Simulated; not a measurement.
# Zone-centre vibrations of La₂O₃

La₂O₃ (space group P3̄m1, No. 164), with a = 3.940 Å and c = 6.188 Å. Zone-centre modes computed with PBE, with spin–orbit coupling by linear response (a plane-wave cutoff of 600 eV and 6 × 6 × 4 k-points), at the computed lattice constants. Each line is drawn with a width of 10 cm⁻¹, chosen for the plot; the lines are those of transverse modes, and the longitudinal ones of polar modes lie higher.

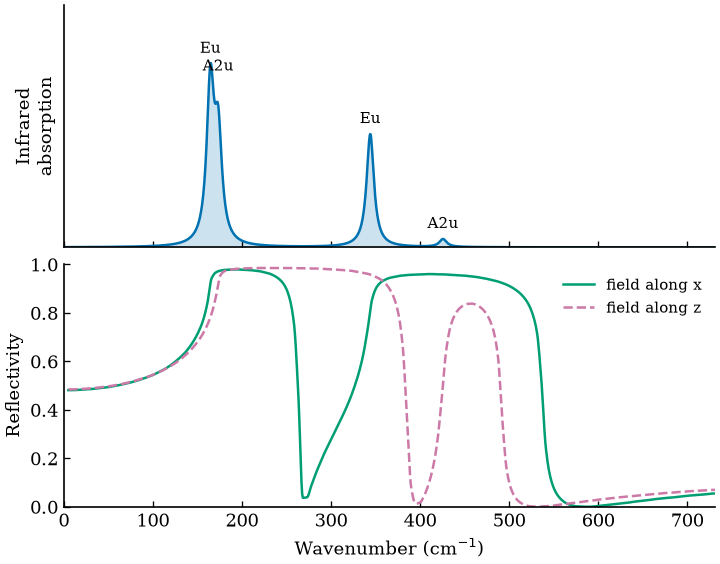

## Read from the plot

1. At which wavenumber is the strongest infrared line?
2. How many lines does the infrared spectrum show, counting those above 3 % of the strongest?

## Answers

1. 164.5 cm⁻¹.
2. Four, although there are 12 optical modes at the zone centre.

With the field along x more than 80 % of the light is reflected from about 160 to 255 cm⁻¹ and from about 345 to 525 cm⁻¹: reststrahlen bands. The reflectivity treats each mode as an oscillator whose damping is assumed to be 2 % of its frequency.

Cost of the run (DFPT phonons, PBE, spin-orbit, La2O3, 5 atoms, k-mesh 6×6×4, cutoff 600 eV): 4.7 min of wall time on 8 threads of Arm Neoverse V2, shared host.
